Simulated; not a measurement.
# MgTe: Seebeck coefficient of electrons by LDA and PBE

MgTe in the hexagonal space group P6₃mc, with a = 4.520 Å and c = 7.330 Å. The same cell, computed in Quantum ESPRESSO with LDA and PBE; rigid bands, constant relaxation time.

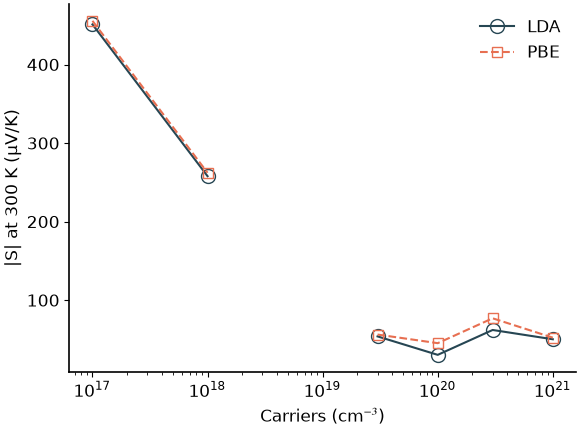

| functional | gap (eV) | |S| at 10²⁰ cm⁻³ (µV/K) |
| --- | --- | --- |
| LDA | 2.31 | 30 |
| PBE | 2.55 | 45 |

At 10²⁰ cm⁻³ |S| of electrons runs from 30 µV/K with LDA to 45 µV/K with PBE, so the shape of the band edge depends on the functional. Points that the mesh of k-points doesn't resolve are missing. The runs have no spin–orbit coupling.

Measured cost of this study's runs, whether or not they are used above (Quantum ESPRESSO's pw.x, MgTe, 4 atoms, cutoff 84 Ry), all on 4 MPI ranks of Arm Neoverse V2, shared host:

| run | level | k-mesh | dense mesh | runs | wall time |
| --- | --- | --- | --- | --- | --- |
| SCF | LDA | 9×9×4 | – | 1 | 53 s |
| states at fixed density | LDA | 12×12×8 | 12×12×8 | 1 | 77 s |
| bands at fixed density | LDA | – | – | 3 | 16 s to 2.9 min each |
| SCF | PBE | 9×9×4 | – | 1 | 52 s |
| states at fixed density | PBE | 12×12×8 | 12×12×8 | 1 | 75 s |
| bands at fixed density | PBE | – | – | 3 | 16 s to 2.9 min each |

Each time is that of one step. Some steps read the files of earlier runs, which need not all be listed here.

[This study's Quantum ESPRESSO runs used version 7.5.]
